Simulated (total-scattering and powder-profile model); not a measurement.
# Reading crystallite size from peak widths: VF₃

VF₃ in the trigonal space group R3̄c, a = 5.168 Å and c = 13.438 Å. The lines were simulated for Cu Kα₁ and Kα₂ radiation with everything equal but the crystallites: large ones, ones of 100 nm and 30 nm, and ones with a microstrain of 0.2 %. The left panel shows the shape that the simulation gives one line, without its neighbours; the right one shows the widths of all lines. All widths are those of the Kα₁ line alone; the Kα₂ line beside it widens the peak that is measured.

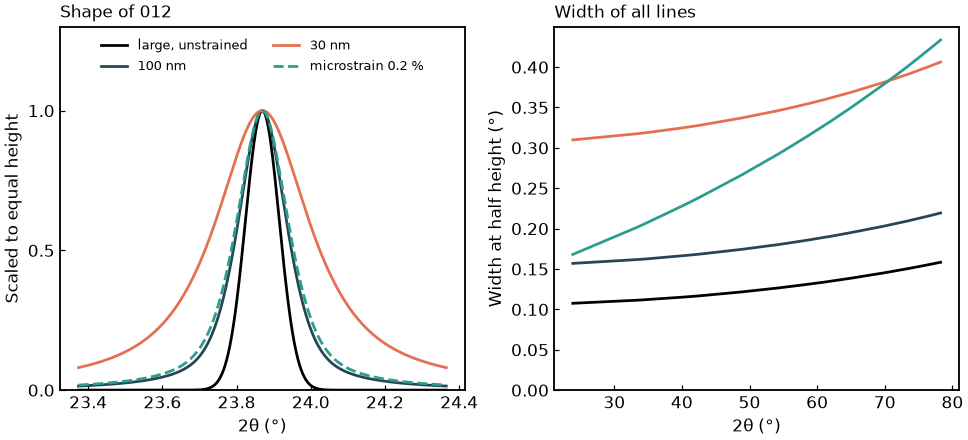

(012) at 23.9° is 0.107° wide for large, unstrained crystallites, which is the instrument's share, and 0.310° for crystallites of 30 nm. Scherrer's formula D = 0.9λ/(β cos θ), with the difference of 0.202° as β, gives 40 nm against the 30 nm put in; the two widths don't simply add, since the instrument's part is Gaussian and that of the size Lorentzian. Microstrain, a spread of the lattice constants, broadens lines by 4ε tan θ and so acts most at high angles (0.168° to 0.434° wide over this range at 0.2 %), while the size broadens them by 1/cos θ, nearly evenly at low angles. That difference tells the two apart.
